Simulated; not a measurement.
# BN: infrared lines

BN, hexagonal, space group P6̄m2 (No. 187); a = 2.504 Å and c = 6.993 Å. Zone-centre modes computed with PBEsol by linear response (a plane-wave cutoff of 420 eV and 9 × 9 × 4 k-points), at the computed lattice constants. Each line is drawn with a width of 6 cm⁻¹, chosen for the plot; the lines are those of transverse modes, and the longitudinal ones of polar modes lie higher.

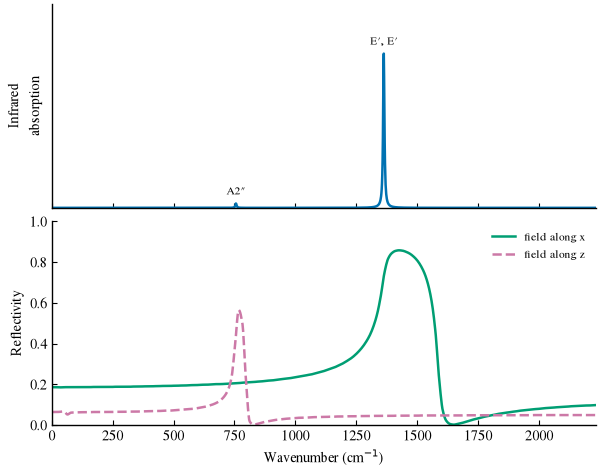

Of the 12 modes at the zone centre three are acoustic. The other 9 lie at six frequencies. The strongest infrared line is the E′ one at 1362.3 cm⁻¹. With the field along x more than 80 % of the light is reflected from about 1375 to 1505 cm⁻¹: the reststrahlen band. The reflectivity treats each mode as an oscillator whose damping is assumed to be 2 % of its frequency.

BN normally takes another structure (P6₃/mmc).

Run time: 17 s on 4 threads of Arm Neoverse V2, shared host (DFPT phonons, PBEsol, BN, 4 atoms, k-mesh 9×9×4, cutoff 420 eV).
